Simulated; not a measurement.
CdO: single-point calculation

- system: CdO (Fm-3m, 2 atoms in the cell)
- method: DFT, PBE, plane waves, PAW, no spin polarisation

The structure derives from an entry of the Crystallography Open Database. Some settings of this run were made unusual or wrong on purpose. Figures and captions count atoms from 1; the log counts them from 0 in places.

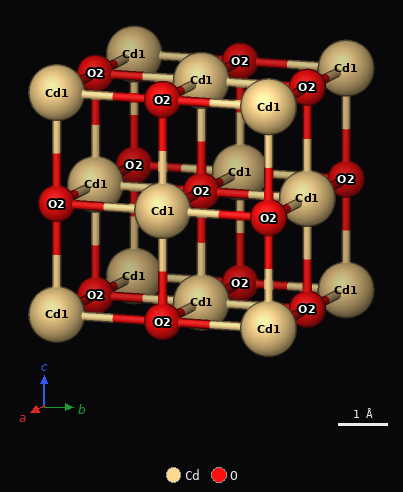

Fig. 1: The structure as given in the input (ball-and-stick view of the cell 4 times as large as that of the calculation, set on its symmetry axes, seen slightly off an axis; atoms are numbered from 1 in the order of the input). An atom can appear more than once, as a periodic image. Near neighbours in the periodic cell (some may lie outside the picture): Cd has 6 O at 2.35 Å; O has 6 Cd at 2.35 Å.

**The input**
```yaml
crystal:
  lattice:
    - [0.0, 2.3481500455, 2.3481500455]
    - [2.3481500455, 0.0, 2.3481500455]
    - [2.3481500455, 2.3481500455, 0.0]
  atoms:
    - { symbol: Cd, position: [0.0, 0.0, 0.0] }
    - { symbol: O, position: [0.5, 0.5, 0.5] }
basis:
  ecutwfc: 420
  ecutrho_ratio: 4
kpoints:
  mp_grid: { grid: [1, 1, 1] }
hamiltonian:
  xc: pbe
scf:
  occupations: { method: gaussian, width: 0.05 }
  max_iter: 60
output:
  forces: true
  stress: true
```

Command:
```bash
dft run input.yaml --threads 4 --pin off --max-ram 8192MiB --backend cpu --events-out ev --progress --plain --runs-dir out
```

**The program's output**
```
Engine: dft, aarch64-unknown-linux-gnu
Pseudopotentials: kind: paw
Pseudopotential: Cd, paw, valence charge 20, recommended cutoff 420 eV (normal), Cd.paw
Pseudopotential: O, paw, valence charge 6, recommended cutoff 420 eV (normal), O.paw
Functional definition: PBE
  parameter kappa = 0.804
  parameter beta = 0.06672455060314922
  exchange = pbe_x(kappa = kappa, mu = beta*pi^2/3)
  correlation = pbe_c(beta = beta)
Crystal: 2 atoms, lattice volume = 25.894 Å³
Basis set: ecut = 420 eV, 531 PW (Γ), exchange–correlation on 48×48×48 points (8 copies of the dense FFT grid, shifted against one another)
Bands: 17, of which v1, the nominal top of the filled ones, is band 13 counted from 1 (12 counted from 0)
Symmetry: 48 space group operations
Space group: Fm-3m (ITA 225), of the structure as read, at distance tolerance 3.0e-5 Å
k-points: 1
Non-local potential: Cd, projectors of the file, l = 0: 3, l = 1: 2, l = 2: 2, l = 3: 1
Non-local potential: O, projectors of the file, l = 0: 2, l = 1: 2, l = 2: 1
PAW form: soft (Blöchl's): semilocal exchange-correlation on the pseudo side does not see the compensation charge
PAW one-centre angular grid: Cd, 590 points (default); XC on 64 Gauss nodes
PAW one-centre angular grid: O, 110 points (default); XC on 64 Gauss nodes
Initial density: superposition of atomic densities (neutral atoms: chi_scale 0, normalization atom), corrected by the library's trained network
Initial wavefunctions: pseudopotential atomic-orbital guess
Functional: x = pbe(κ = 0.804, μ = 0.2195149727645171), c = pbe(β = 0.06672455060314922)
SCF iter   1: F=—  HF=-8817.933374 eV  |F-HF|=—  |Δ(HF+E_count)|=         —  Δρ=1.23e-1  dr2=4.64e0  ethr=1.77e-3  ⟨swp⟩=4.0  Hψ=67  notcnv=0
preconditioner: auto → none  [insulator: Δε(μ)=0.966 eV  Ē_g=18.106 eV  σ=0.050 eV  W_gap=1.00  n_scr=14 (ndim 8)  ℏωp=31.0 eV  f_vac=0.000  D(μ)=0.00/eV (n_scr^D=0)  ε∞_Penn≈3.9]
SCF iter   2: F=—  HF=-8819.897989 eV  |F-HF|=—  |Δ(HF+E_count)|=    1.96e0  Δρ=1.80e-1  dr2=9.97e0  ethr=1.77e-3  ⟨swp⟩=3.0  Hψ=43  notcnv=0
SCF iter   3: F=—  HF=-8817.792366 eV  |F-HF|=—  |Δ(HF+E_count)|=    2.11e0  Δρ=1.24e-1  dr2=5.09e0  ethr=1.77e-3  ⟨swp⟩=2.0  Hψ=38  notcnv=0
SCF iter   4: F=—  HF=-8817.123805 eV  |F-HF|=—  |Δ(HF+E_count)|=   6.69e-1  Δρ=1.02e-1  dr2=3.59e0  ethr=1.77e-3  ⟨swp⟩=2.0  Hψ=30  notcnv=0
SCF iter   5: F=—  HF=-8817.200216 eV  |F-HF|=—  |Δ(HF+E_count)|=   7.64e-2  Δρ=1.05e-1  dr2=3.77e0  ethr=1.77e-3  ⟨swp⟩=1.0  Hψ=17  notcnv=0
SCF iter   6: F=—  HF=-8817.058663 eV  |F-HF|=—  |Δ(HF+E_count)|=   1.42e-1  Δρ=1.00e-1  dr2=3.48e0  ethr=1.77e-3  ⟨swp⟩=1.0  Hψ=17  notcnv=0
SCF iter   7: F=—  HF=-8816.968785 eV  |F-HF|=—  |Δ(HF+E_count)|=   8.99e-2  Δρ=9.52e-2  dr2=3.16e0  ethr=1.77e-3  ⟨swp⟩=1.0  Hψ=25  notcnv=0
SCF iter   8: F=—  HF=-8816.921433 eV  |F-HF|=—  |Δ(HF+E_count)|=   4.74e-2  Δρ=7.56e-2  dr2=1.98e0  ethr=1.77e-3  ⟨swp⟩=1.0  Hψ=17  notcnv=0
SCF iter   9: F=—  HF=-8816.886759 eV  |F-HF|=—  |Δ(HF+E_count)|=   3.47e-2  Δρ=3.80e-3  dr2=1.93e-3  ethr=1.77e-3  ⟨swp⟩=1.0  Hψ=17  notcnv=0
SCF iter  10: F=—  HF=-8816.914942 eV  |F-HF|=—  |Δ(HF+E_count)|=   2.82e-2  Δρ=5.50e-2  dr2=1.08e0  ethr=7.44e-6  ⟨swp⟩=2.0  Hψ=27  notcnv=0
SCF iter  11: F=—  HF=-8816.890783 eV  |F-HF|=—  |Δ(HF+E_count)|=   2.42e-2  Δρ=2.73e-2  dr2=2.66e-1  ethr=7.44e-6  ⟨swp⟩=2.0  Hψ=35  notcnv=0
SCF iter  12: F=—  HF=-8816.886750 eV  |F-HF|=—  |Δ(HF+E_count)|=   4.03e-3  Δρ=3.39e-4  dr2=2.72e-5  ethr=7.44e-6  ⟨swp⟩=2.0  Hψ=20  notcnv=0
SCF iter  13: F=—  HF=-8816.886894 eV  |F-HF|=—  |Δ(HF+E_count)|=   1.44e-4  Δρ=5.26e-3  dr2=1.00e-2  ethr=1.05e-7  ⟨swp⟩=2.0  Hψ=27  notcnv=0
SCF iter  14: F=—  HF=-8816.886746 eV  |F-HF|=—  |Δ(HF+E_count)|=   1.48e-4  Δρ=1.59e-3  dr2=9.08e-4  ethr=1.05e-7  ⟨swp⟩=2.0  Hψ=21  notcnv=0
SCF iter  15: F=—  HF=-8816.886731 eV  |F-HF|=—  |Δ(HF+E_count)|=   1.45e-5  Δρ=7.46e-5  dr2=1.95e-6  ethr=1.05e-7  ⟨swp⟩=1.0  Hψ=17  notcnv=0
SCF iter  16: F=-8816.886731 eV  HF=-8816.886731 eV  |F-HF|=4.97e-10  |Δ(HF+E_count)|=   7.57e-9  Δρ=5.88e-6  dr2=1.01e-8  ethr=3.85e-10  ⟨swp⟩=3.0  Hψ=55  notcnv=0
SCF 1 converged in 16 iterations: F = -8816.886731 eV  dr2 = 1.01e-8
  greatest PAW one-centre occupation: 1.000 electrons in one spin orbital (limit 2), on the Cd atom at site 0 (counted from 0), in its partial waves of l = 0
```

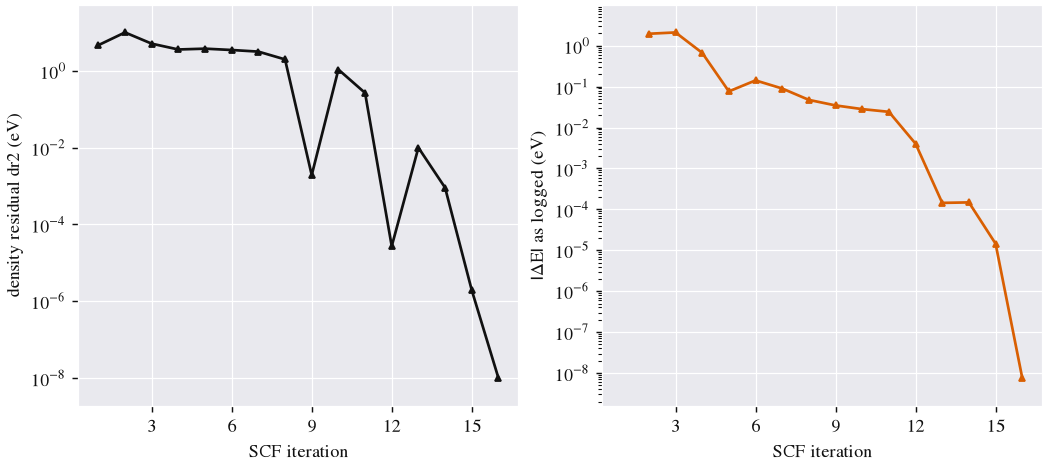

Fig. 2: Convergence of the self-consistent field: density residual dr2 and size of the energy change against the SCF iteration. The residual falls unevenly and jumps up by a factor of two or more 3 times on the way down.

```
SCF converged after 16 iterations
Free energy (F): -8816.886731 eV
Harris-Foulkes:  -8816.886731 eV  (|F-HF|=4.97e-10)
Internal energy: -8816.812220 eV  (E = F + TS)
E sigma→0 (E₀):  -8816.849476 eV
Entropy (-TS):   -0.074511 eV (-37.256 meV/atom)
Fermi energy:    12.541864 eV
--- Per-component energies (eV) ---
  E_band       = -356.262533
  E_kinetic    = 686.921857
  E_local      = -3022.413984  (includes V_loc(G=0)·N_el)
  E_nonlocal   = 81.191782
  E_hartree    = 1394.933260
  E_xc         = -250.793359
  E_vxc        = -316.195891  (∫ρ·V_xc dr)
  E_paw        = -4241.063035  (= ΣΔE_a)
  E_vpaw       = -575.634870  (= ΣTr[D̂ρ^β])
  E_aug_tail   = 0.002560  (compensation charges beyond the density's cutoff)
  E_ewald      = -3465.591301
  E_smearing   = -0.074511  (= −TS)
  E_closure    = -0.000000  (closes the sum)
  Σ components = -8816.886731   (vs F -8816.886731, Δ=0.00e0)
--- Forces (eV/Å), atoms counted from 1 ---
  atom   1  Cd     0.00000000     0.00000000    -0.00000000
  atom   2  O      0.00000000     0.00000000     0.00000000
  max |Σ_I F_I| component: 7.44e-27 eV/Å
--- Stress (GPa, compression-positive) ---
        9.001582       0.000000       0.000000
       -0.000000       9.001582       0.000000
        0.000000       0.000000       9.001582
  P = ⅓ Tr σ = 9.0016 GPa (90.016 kbar)
```

**What the run reported**

```csv
quantity,value
outcome,converged
space group (tolerance 0.01 Å),Fm-3m (225)
electrons treated,26
free energy,−8816.8867 eV
Fermi energy,12.542 eV
pressure,9.00 GPa
largest force (length of the vector),under 0.001 eV/Å
hardware,"4 threads of Arm Neoverse V1, 24 GiB of memory available, shared host"
peak memory,0.26 GiB
```

**What went wrong**

The input was spoiled on purpose: one k-point for a small cell (`kpoints.mp_grid.grid`). One point cannot sample the zone of a small cell. The program still converged, but the numbers can't be taken as results for the intended system.

Timing: the run behind this (2 atoms in its input) took 0.37 s (wall time) on 4 threads of Arm Neoverse V1. The machine was shared, so the time is rough. The program was a development build.
